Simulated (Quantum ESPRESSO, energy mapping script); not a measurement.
**Spin model of NaFeO2 from collinear orders (strain in the xy plane -1 %)**

How strongly do the moments of NaFeO2 couple under PBE+U (4.5 eV), QE, GBRV? The plan is to run several orders and fit a Heisenberg model.

Method: PBE with U = 4.5 eV on Fe d, ortho-atomic projectors; plane waves, U on orthogonalised atomic orbitals unless named otherwise, collinear spin, no spin–orbit coupling, in Quantum ESPRESSO 7.5.

The database entry behind the starting cell differs from later determinations by our own check (an axis about 1.0 % short against later determinations), so it need not match the best structure at ambient conditions.

### 1. Set-up

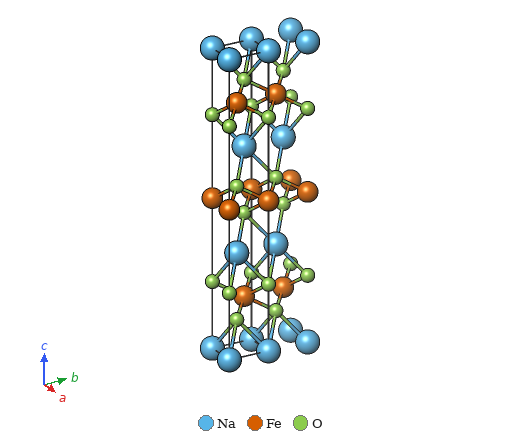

Start, viewed slightly off an axis; sodium blue, iron orange, oxygen green. 1×2×1 cells are drawn. This picture shows the conventional cell, with its axes. Bonds to atoms that aren't drawn are left out. Some periodic images of atoms are drawn too.

This cell differs from the given one by: strain in the xy plane -1 %. Atoms follow the cell and are not relaxed.

The U corrects the self-interaction that lets semilocal functionals spread d and f electrons too far. Its value here is typed, not computed. These runs use Quantum ESPRESSO.

### 2. Run 1 (parallel; cell A, 8 atoms)

The parallel order is the zero of energy for this cell and mesh.

The potential files are GBRV's for PBE; pw.x takes the functional from them. The tables below number the atoms in the order of the source structure, while pw.in lists the atoms with a U first.

Contents of pw.in:

```
&control
  calculation = 'scf'
  prefix = 'pw'
  outdir = './tmp/'
  pseudo_dir = './pseudo/'
  verbosity = 'low'
/
&system
  ibrav = 0
  nat = 8
  ntyp = 3
  ecutwfc = 45
  ecutrho = 360
  nbnd = 55
  occupations = 'smearing'
  smearing = 'fd'
  degauss = 0.00367493
  nspin = 2
  starting_magnetization(1) = 0.2500
/
&electrons
  conv_thr = 2.0e-08
  electron_maxstep = 120
  mixing_beta = 0.3
  mixing_mode = 'plain'
/
ATOMIC_SPECIES
  Fe 55.8450 Fe.upf
  Na 22.9898 Na.upf
  O 15.9990 O.upf
CELL_PARAMETERS angstrom
  -1.49427518 2.58816054 0.00000000
  -4.48282555 -2.58816054 0.00000000
  1.49427518 0.86272018 5.31135646
ATOMIC_POSITIONS crystal
  Fe 0.50000000 0.00000000 0.50000000
  Fe 0.00000000 0.50000000 0.50000000
  Na 0.50000000 0.50000000 0.00000000
  Na 0.00000000 0.00000000 0.00000000
  O 0.50000000 0.27800000 0.33400000
  O 0.00000000 0.77800000 0.33400000
  O 0.50000000 0.72200000 0.66600000
  O 0.00000000 0.22200000 0.66600000
K_POINTS automatic
  7 4 4 0 0 0
HUBBARD {ortho-atomic}
U Fe-3d 4.5
```

Started as:

```bash
$ OMP_NUM_THREADS=1 mpirun -n 8 pw.x -nk 8 -in pw.in > pw.out
```

Log:

```text
Program PWSCF v.7.5 starts
[...]
unit-cell volume          =     554.4774 (a.u.)^3
     number of atoms/cell      =            8
[...]
number of electrons       =        74.00
     number of Kohn-Sham states=           55
     kinetic-energy cutoff     =      45.0000  Ry
     charge density cutoff     =     360.0000  Ry
     scf convergence threshold =      2.0E-08
[...]
Exchange-correlation= SLA  PW   PBE  PBE
[...]
Hubbard projectors: ortho-atomic
     Hubbard parameters of DFT+U (Dudarev formulation) in eV:
[...]
atomic species   magnetization
[...]
4 Sym. Ops., with inversion, found
[...]
number of k points=    40  Fermi-Dirac smearing, width (Ry)=  0.0037
[...]
Number of occupied Hubbard levels =   10.0000
     Atomic wfc used for Hubbard projectors are orthogonalized
[...]
iteration #  1     ecut=    45.00 Ry     beta= 0.30
[...]
Number of occupied Hubbard levels =   10.6887
     total energy              =    -820.09853349 Ry
     estimated scf accuracy    <       2.19481312 Ry
     total magnetization       =    10.00 Bohr mag/cell
     absolute magnetization    =    10.00 Bohr mag/cell
     iteration #  2     ecut=    45.00 Ry     beta= 0.30
[...]
total energy              =    -820.40704832 Ry
     estimated scf accuracy    <       0.24030098 Ry
     total magnetization       =    10.00 Bohr mag/cell
     absolute magnetization    =    10.00 Bohr mag/cell
     iteration #  3     ecut=    45.00 Ry     beta= 0.30
[...]
total energy              =    -820.42569607 Ry
     estimated scf accuracy    <       0.06471802 Ry
     total magnetization       =    10.00 Bohr mag/cell
     absolute magnetization    =    10.00 Bohr mag/cell
     iteration #  4     ecut=    45.00 Ry     beta= 0.30
[...]
total energy              =    -820.43477796 Ry
     estimated scf accuracy    <       0.01712873 Ry
     total magnetization       =    10.00 Bohr mag/cell
     absolute magnetization    =    10.00 Bohr mag/cell
     iteration #  5     ecut=    45.00 Ry     beta= 0.30
[...]
total energy              =    -820.43655336 Ry
     estimated scf accuracy    <       0.00149907 Ry
     total magnetization       =    10.00 Bohr mag/cell
     absolute magnetization    =    10.00 Bohr mag/cell
     iteration #  6     ecut=    45.00 Ry     beta= 0.30
[...]
total energy              =    -820.43680449 Ry
     estimated scf accuracy    <       0.00039645 Ry
     total magnetization       =    10.00 Bohr mag/cell
     absolute magnetization    =    10.00 Bohr mag/cell
     iteration #  7     ecut=    45.00 Ry     beta= 0.30
[...]
total energy              =    -820.43690651 Ry
     estimated scf accuracy    <       0.00004270 Ry
     total magnetization       =    10.00 Bohr mag/cell
     absolute magnetization    =    10.00 Bohr mag/cell
     iteration #  8     ecut=    45.00 Ry     beta= 0.30
[...]
total energy              =    -820.43692655 Ry
     estimated scf accuracy    <       0.00000419 Ry
     total magnetization       =    10.00 Bohr mag/cell
     absolute magnetization    =    10.00 Bohr mag/cell
     iteration #  9     ecut=    45.00 Ry     beta= 0.30
[...]
total energy              =    -820.43692866 Ry
     estimated scf accuracy    <       0.00000086 Ry
     total magnetization       =    10.00 Bohr mag/cell
     absolute magnetization    =    10.00 Bohr mag/cell
     iteration # 10     ecut=    45.00 Ry     beta= 0.30
[...]
total energy              =    -820.43692928 Ry
     estimated scf accuracy    <       0.00000007 Ry
     total magnetization       =    10.00 Bohr mag/cell
     absolute magnetization    =    10.00 Bohr mag/cell
     iteration # 11     ecut=    45.00 Ry     beta= 0.30
[...]
Magnetic moment per site  (integrated on atomic sphere of radius R)
     atom   1 (R=0.267)  charge= 12.8947  magn=  3.9246
     atom   2 (R=0.267)  charge= 12.8947  magn=  3.9246
     atom   3 (R=0.342)  charge=  8.0494  magn=  0.0094
     atom   4 (R=0.342)  charge=  8.0494  magn=  0.0094
     atom   5 (R=0.267)  charge=  5.4444  magn=  0.2931
     atom   6 (R=0.267)  charge=  5.4444  magn=  0.2931
     atom   7 (R=0.267)  charge=  5.4444  magn=  0.2931
     atom   8 (R=0.267)  charge=  5.4444  magn=  0.2931
     End of self-consistent calculation
     =================== HUBBARD OCCUPATIONS ===================
     ------------------------ ATOM    1 ------------------------
     Tr[ns(  1)] (up, down, total) =   4.97726  0.73216  5.70942
     Atomic magnetic moment for atom   1 =   4.24510
     SPIN  1
     eigenvalues:
       0.994  0.995  0.995  0.997  0.997
     eigenvectors (columns):
       1.000 -0.000  0.000 -0.000 -0.000
      -0.000 -0.408 -0.235  0.763 -0.443
      -0.000 -0.235  0.408  0.443  0.763
[...]
-0.000 -0.000  0.178 -0.095 -0.000
      -0.000 -0.000 -0.095  0.152 -0.000
      -0.000 -0.095 -0.000 -0.000  0.152
     Number of occupied Hubbard levels =   11.4189
 ------ SPIN UP ------------
          k = 0.0000 0.0000 0.0000 (  2831 PWs)   bands (ev):
   -81.4037 -81.3987 -47.4843 -47.4766 -47.3528 -47.3108 -47.2979 -47.2978
   -41.4754 -41.4512 -13.5749 -13.4004 -13.3793 -13.3285 -13.3285 -13.3250
    -9.7958  -8.3140  -8.1104  -7.4416   1.1771   1.3754   1.3754   1.5720
     2.0102   2.9256   3.2038   3.2040   3.6324   3.9919   4.4993   5.4921
     6.2317   6.5696   7.3876   7.7454   8.0202   8.0202   9.3339  10.1271
    10.1588  10.1589  12.6645  16.1554  17.1985  17.8271  19.1774  19.8414
    21.5016  23.6821  23.8572  25.2771  25.6834  25.6835  26.2154
          k = 0.0000 0.0000 0.1407 (  2796 PWs)   bands (ev):
   -81.4036 -81.3987 -47.4843 -47.4766 -47.3528 -47.3108 -47.2979 -47.2978
   -41.4754 -41.4511 -13.5756 -13.4112 -13.3793 -13.3285 -13.3285 -13.3248
    -9.7347  -8.3002  -8.1269  -7.5122   1.2073   1.3772   1.3772   1.6756
     2.0112   2.9118   3.2047   3.2048   3.6325   3.9826   4.5372   5.5494
[...]
21.2448  23.5881  24.0277  25.5790  25.5790  25.7249  26.4233
          k =-0.0000 0.0000-0.2813 (  2804 PWs)   bands (ev):
[...]
20.9757  23.6589  24.8066  25.4981  25.4981  26.0238  26.4592
          k =-0.1250-0.0722 0.0469 (  2815 PWs)   bands (ev):
[...]
21.4338  22.8992  24.2507  24.5427  24.6921  26.0592  26.3888
          k =-0.1250-0.0722 0.1876 (  2818 PWs)   bands (ev):
[...]
21.2664  23.2714  24.1580  24.7138  24.7675  25.9676  26.5685
          k =-0.1250-0.0722-0.2344 (  2812 PWs)   bands (ev):
[...]
21.0930  23.5962  23.9808  24.3697  25.2377  26.0646  26.7085
          k =-0.1250-0.0722-0.0938 (  2818 PWs)   bands (ev):
[...]
21.2343  23.0593  24.0653  24.0977  24.8516  26.1968  26.5251
          k = 0.2500 0.1443-0.0938 (  2826 PWs)   bands (ev):
[...]
22.0421  22.0421  22.9613  22.9613  25.9770  25.9770  26.5681
          k = 0.2500 0.1443 0.0469 (  2820 PWs)   bands (ev):
[...]
21.6789  21.9725  23.0455  23.6219  25.3895  25.9100  26.6959
          k = 0.2500 0.1443-0.3751 (  2812 PWs)   bands (ev):
[...]
21.7754  21.7754  24.0146  24.0146  24.5726  24.5726  26.9811
          k =-0.0714 0.1237-0.0000 (  2822 PWs)   bands (ev):
[...]
k =-0.0714 0.1237 0.1407 (  2821 PWs)   bands (ev):
[...]
[... cut ...]
[...]
k = 0.1786 0.2681-0.0938 (  2812 PWs)   bands (ev):
[...]
k = 0.1786 0.2681 0.0469 (  2813 PWs)   bands (ev):
[...]
k = 0.1786 0.2681-0.3751 (  2824 PWs)   bands (ev):
[...]
k =-0.1429 0.2474-0.0000 (  2834 PWs)   bands (ev):
[...]
k =-0.1429 0.2474 0.1407 (  2840 PWs)   bands (ev):
[...]
k =-0.1429 0.2474-0.2813 (  2844 PWs)   bands (ev):
[...]
k =-0.2679 0.1753 0.0469 (  2827 PWs)   bands (ev):
[...]
k =-0.2679 0.1753 0.1876 (  2834 PWs)   bands (ev):
[...]
k =-0.2679 0.1753-0.2344 (  2824 PWs)   bands (ev):
[...]
k =-0.2679 0.1753-0.0938 (  2827 PWs)   bands (ev):
[...]
k = 0.1071 0.3918-0.0938 (  2822 PWs)   bands (ev):
[...]
k = 0.1071 0.3918 0.0469 (  2831 PWs)   bands (ev):
[...]
k = 0.1071 0.3918-0.3751 (  2816 PWs)   bands (ev):
[...]
k =-0.2143 0.3712-0.0000 (  2844 PWs)   bands (ev):
[...]
k =-0.2143 0.3712 0.1407 (  2842 PWs)   bands (ev):
[...]
k =-0.2143 0.3712-0.2813 (  2838 PWs)   bands (ev):
[...]
k =-0.3393 0.2990 0.0469 (  2842 PWs)   bands (ev):
[...]
k =-0.3393 0.2990 0.1876 (  2831 PWs)   bands (ev):
[...]
k =-0.3393 0.2990-0.2344 (  2831 PWs)   bands (ev):
[...]
22.0823  22.3690  23.7686  23.8008  24.7672  24.8091  26.1306
          k =-0.3393 0.2990-0.0938 (  2837 PWs)   bands (ev):
[...]
22.0917  22.4272  23.8691  24.0003  24.6458  24.9826  25.9290
          k = 0.0357 0.5155-0.0938 (  2832 PWs)   bands (ev):
[...]
22.1823  22.1823  24.5542  24.5542  25.3004  25.3004  26.5053
          k = 0.0357 0.5155 0.0469 (  2827 PWs)   bands (ev):
[...]
22.0338  22.0779  24.3759  24.4718  24.6934  24.8625  26.4826
          k = 0.0357 0.5155-0.3751 (  2830 PWs)   bands (ev):
[...]
-41.4445 -41.4445 -13.5571 -13.5571 -13.3725 -13.3725 -13.3185 -13.3185
    -7.6683  -7.6683  -7.3322  -7.3322   3.7056   3.7056   5.0183   5.0183
     6.2713   6.2713   6.8148   6.8148   7.1349   7.1349   7.9989   7.9989
    11.7532  11.7533  12.5169  12.5170  12.5486  12.5487  13.7132  13.7132
    14.2433  14.2433  16.3142  16.3142  18.5517  18.5517  21.0047  21.0047
    21.9575  21.9576  24.2097  24.2097  24.9370  24.9370  26.3839
     the Fermi energy is    10.9544 ev
!    total energy              =    -820.43692971 Ry
     estimated scf accuracy    <          9.6E-09 Ry
     smearing contrib. (-TS)   =      -0.00000000 Ry
     internal energy E=F+TS    =    -820.43692971 Ry
     The total energy is F=E-TS. E is the sum of the following terms:
     one-electron contribution =    -522.67861725 Ry
     hartree contribution      =     296.27334975 Ry
     xc contribution           =    -117.29167860 Ry
     ewald contribution        =    -476.93972903 Ry
     Hubbard energy            =       0.19974543 Ry
     total magnetization       =    10.00 Bohr mag/cell
     absolute magnetization    =    10.00 Bohr mag/cell
     convergence has been achieved in  11 iterations
=------------------------------------------------------------------------------=
   JOB DONE.
=------------------------------------------------------------------------------=
```

The job ended after 34 s (8 MPI ranks of Intel Xeon Platinum 8559C (Emerald Rapids), shared host; peak memory 1.2 GiB).

Spin moment in the sphere by atom:

| atom | spin moment in the sphere (μB) |
| --- | --- |
| Na1 | 0.01 |
| Na2 | 0.01 |
| Fe3 | 3.92 |
| Fe4 | 3.92 |
| O5 | 0.29 |
| O6 | 0.29 |
| O7 | 0.29 |
| O8 | 0.29 |

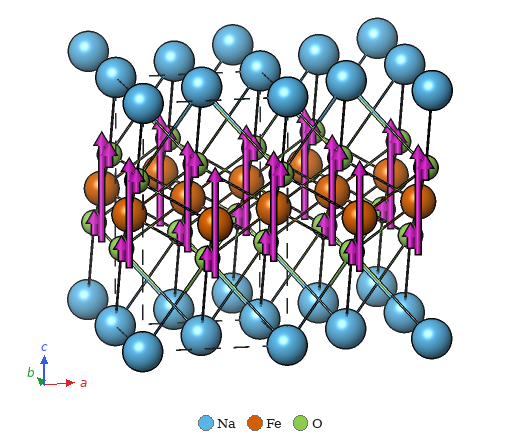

Spin moment in the sphere as arrows, the longest 3.92 μB. Up and down stand for the sign. Arrows give size and sign along the axis of quantisation, drawn up and down the page. Each arrow also spans its atom, so small moments look longer than they are. 2×2×1 cells are drawn. Some periodic images of atoms are drawn too.

The run ends ferromagnetic.

### 3. Compensated +− start in cell A (8 atoms)

This order reverses 4 of the 6 neighbours at 2.99 Å and 4 of the 6 neighbours at 5.58 Å, counted for an average magnetic atom.

Edit pw.in of step 2 so:

```diff
@@ -10,6 +10,6 @@
   nat = 8
-  ntyp = 3
+  ntyp = 4
   ecutwfc = 45
   ecutrho = 360
-  nbnd = 55
+  nbnd = 50
   occupations = 'smearing'
@@ -19,2 +19,3 @@
   starting_magnetization(1) = 0.2500
+  starting_magnetization(2) = -0.2500
 /
@@ -27,3 +28,4 @@
 ATOMIC_SPECIES
-  Fe 55.8450 Fe.upf
+  Fe1 55.8450 Fe.upf
+  Fe2 55.8450 Fe.upf
   Na 22.9898 Na.upf
@@ -35,4 +37,4 @@
 ATOMIC_POSITIONS crystal
-  Fe 0.50000000 0.00000000 0.50000000
-  Fe 0.00000000 0.50000000 0.50000000
+  Fe1 0.50000000 0.00000000 0.50000000
+  Fe2 0.00000000 0.50000000 0.50000000
   Na 0.50000000 0.50000000 0.00000000
@@ -46,2 +48,3 @@
 HUBBARD {ortho-atomic}
-U Fe-3d 4.5
+U Fe1-3d 4.5
+U Fe2-3d 4.5
```

Log:

```text
[banner, memory and clock lines left out]
Program PWSCF v.7.5 starts
[...]
unit-cell volume          =     554.4774 (a.u.)^3
     number of atoms/cell      =            8
[...]
number of electrons       =        74.00
     number of Kohn-Sham states=           50
     kinetic-energy cutoff     =      45.0000  Ry
     charge density cutoff     =     360.0000  Ry
     scf convergence threshold =      2.0E-08
[...]
Exchange-correlation= SLA  PW   PBE  PBE
[...]
Hubbard projectors: ortho-atomic
     Hubbard parameters of DFT+U (Dudarev formulation) in eV:
[...]
atomic species   magnetization
[...]
4 Sym. Ops., with inversion, found
[...]
number of k points=    40  Fermi-Dirac smearing, width (Ry)=  0.0037
[...]
Number of occupied Hubbard levels =   10.0000
     Atomic wfc used for Hubbard projectors are orthogonalized
[...]
iteration #  1     ecut=    45.00 Ry     beta= 0.30
[...]
Number of occupied Hubbard levels =   10.7270
     total energy              =    -820.11059867 Ry
     estimated scf accuracy    <       2.17145985 Ry
     total magnetization       =     0.00 Bohr mag/cell
     absolute magnetization    =     9.36 Bohr mag/cell
     iteration #  2     ecut=    45.00 Ry     beta= 0.30
[...]
total energy              =    -820.41733561 Ry
     estimated scf accuracy    <       0.27037938 Ry
     total magnetization       =     0.00 Bohr mag/cell
     absolute magnetization    =     8.57 Bohr mag/cell
     iteration #  3     ecut=    45.00 Ry     beta= 0.30
[...]
total energy              =    -820.44006467 Ry
     estimated scf accuracy    <       0.06773360 Ry
     total magnetization       =    -0.00 Bohr mag/cell
     absolute magnetization    =     8.91 Bohr mag/cell
[...]
total energy              =    -820.45113486 Ry
[...]
iteration # 11     ecut=    45.00 Ry     beta= 0.30
[...]
total energy              =    -820.45113507 Ry
     estimated scf accuracy    <       0.00000007 Ry
     total magnetization       =    -0.00 Bohr mag/cell
     absolute magnetization    =     8.96 Bohr mag/cell
     iteration # 12     ecut=    45.00 Ry     beta= 0.30
[...]
Magnetic moment per site  (integrated on atomic sphere of radius R)
     atom   1 (R=0.267)  charge= 12.9037  magn=  3.8705
     atom   2 (R=0.267)  charge= 12.9037  magn= -3.8705
     atom   3 (R=0.342)  charge=  8.0490  magn=  0.0098
[...]
21.6966  24.0614
          k = 0.0000 0.0000 0.1407 (  2796 PWs)   bands (ev):
[...]
21.6239  24.0263
          k =-0.0000 0.0000-0.2813 (  2804 PWs)   bands (ev):
[...]
21.5833  24.0723
          k =-0.1250-0.0722 0.0469 (  2815 PWs)   bands (ev):
[...]
k =-0.1250-0.0722 0.1876 (  2818 PWs)   bands (ev):
[...]
k =-0.1250-0.0722-0.2344 (  2812 PWs)   bands (ev):
[...]
k =-0.1250-0.0722-0.0938 (  2818 PWs)   bands (ev):
[...]
k = 0.2500 0.1443-0.0938 (  2826 PWs)   bands (ev):
[...]
k = 0.2500 0.1443 0.0469 (  2820 PWs)   bands (ev):
[...]
k = 0.2500 0.1443-0.3751 (  2812 PWs)   bands (ev):
[...]
k =-0.0714 0.1237-0.0000 (  2822 PWs)   bands (ev):
[...]
[... cut ...]
[...]
k =-0.1964 0.0515-0.2344 (  2826 PWs)   bands (ev):
[...]
k = 0.1786 0.2681-0.0938 (  2812 PWs)   bands (ev):
[...]
k = 0.1786 0.2681 0.0469 (  2813 PWs)   bands (ev):
[...]
k =-0.1429 0.2474 0.1407 (  2840 PWs)   bands (ev):
[...]
k =-0.2679 0.1753 0.0469 (  2827 PWs)   bands (ev):
[...]
k =-0.2679 0.1753 0.1876 (  2834 PWs)   bands (ev):
[...]
k = 0.1071 0.3918 0.0469 (  2831 PWs)   bands (ev):
[...]
k =-0.2143 0.3712 0.1407 (  2842 PWs)   bands (ev):
[...]
k =-0.3393 0.2990 0.0469 (  2842 PWs)   bands (ev):
[...]
k =-0.3393 0.2990 0.1876 (  2831 PWs)   bands (ev):
[...]
k =-0.3393 0.2990-0.2344 (  2831 PWs)   bands (ev):
[...]
k =-0.3393 0.2990-0.0938 (  2837 PWs)   bands (ev):
[...]
k = 0.0357 0.5155-0.0938 (  2832 PWs)   bands (ev):
[...]
k = 0.0357 0.5155 0.0469 (  2827 PWs)   bands (ev):
[...]
21.5473  21.7820
          k = 0.0357 0.5155-0.3751 (  2830 PWs)   bands (ev):
[...]
7.3504   7.6465   7.7642   9.0495   9.7902  12.0986  12.4367  12.6921
    13.7031  14.0382  16.0882  16.1617  18.2105  18.4463  20.1944  20.6881
    21.6713  21.7385
     the Fermi energy is    11.0254 ev
!    total energy              =    -820.45113528 Ry
     estimated scf accuracy    <          9.3E-09 Ry
     smearing contrib. (-TS)   =      -0.00000000 Ry
     internal energy E=F+TS    =    -820.45113528 Ry
     The total energy is F=E-TS. E is the sum of the following terms:
     one-electron contribution =    -522.86990866 Ry
     hartree contribution      =     296.39183666 Ry
     xc contribution           =    -117.24780322 Ry
     ewald contribution        =    -476.93972903 Ry
     Hubbard energy            =       0.21446897 Ry
     total magnetization       =     0.00 Bohr mag/cell
     absolute magnetization    =     8.96 Bohr mag/cell
     convergence has been achieved in  12 iterations
```

It took 35 s on 8 MPI ranks; peak memory 1.2 GiB; 4.7 min of CPU time.

Spin moment in the sphere by atom:

| atom | spin moment in the sphere (μB) |
| --- | --- |
| Na1 | 0.01 |
| Na2 | -0.01 |
| Fe3 | 3.87 |
| Fe4 | -3.87 |
| O5 | -0.08 |
| O6 | 0.08 |
| O7 | -0.08 |
| O8 | 0.08 |

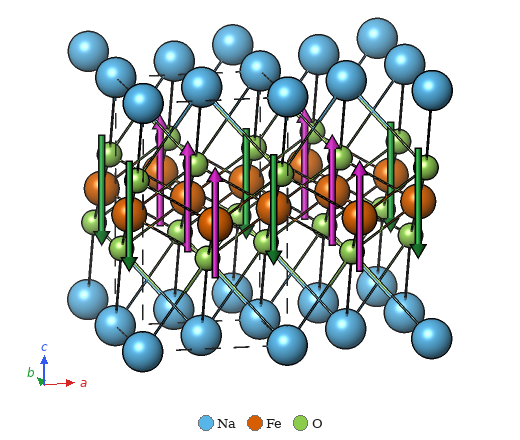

Spin moment in the sphere as arrows, the longest 3.87 μB. Up and down stand for the sign. Arrows give size and sign along the axis of quantisation, drawn up and down the page. The two directions have two colours. 2×2×1 cells are drawn. Some periodic images of atoms are drawn too.

The run ends antiferromagnetic, 96.64 meV a magnetic atom below the parallel order of its cell.

(Part 1 of 2 ends here.)

[Logs and program files are shortened in this print: banners, set-up blocks, solver, clock and traceback lines can be left out without a mark of their own.]

[Logs are printed without paths, hosts, clocks, repeated set-up lines and the standing remarks that a program may print on its own settings, such as how far it seeks lower states.]

[Hosts, paths, dates, database ids (printed as entryN), source tags and the programs' standing remarks are cut or masked in the printed files.]

[Where a cell is said to come from a database of computed structures, the database is the Materials Project.]
